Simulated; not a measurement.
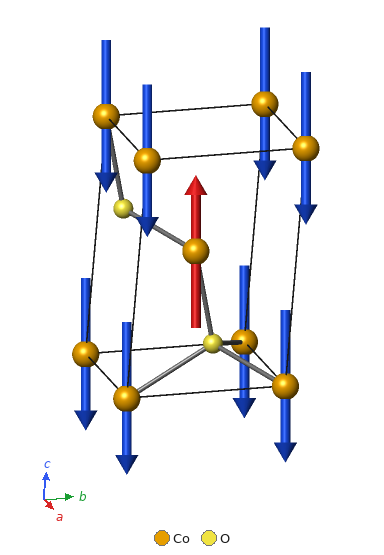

We look at a ball-and-stick model of the crystal slightly off an axis. The cell (the run's own, in a reduced setting) is drawn as a box. Arrows are the site magnetic moments above 0.25 μB (those induced on non-metal atoms are left out); longer means larger, and red and blue are up and down (without spin-orbit coupling the axis itself is arbitrary).

This is the state reached for CoO. All computed values are from the program, DFT PBE, scalar-relativistic, plane waves, PAW. Settings: a 420 eV plane-wave basis, k-points about 0.19 Å⁻¹ apart, Gaussian smearing of 0.01 eV, collinear spins.

Q: What order do the moments form, and how large are they?

A: Antiferromagnetic (within this cell). Site moments: 1 Co +2.0 μB and 1 Co −2.0 μB. The net spin moment of the whole cell is 0.0 μB.

The structure was taken from a structure listed in the Materials Project. Earlier steps of the study may have refined or changed the cell and positions. It went into a calculation with the program.

The PBE phonon run behind this took 15 min of wall time on 2 threads of AMD EPYC 7R43 (Zen 3), with a peak memory of 3.4 GiB. The command was `dft run input.yaml --threads 2 --pin off --max-ram 7168MiB --backend cpu --events-out ev --progress --plain --runs-dir out`. The host was shared, so the time is rough. The program was a development build.
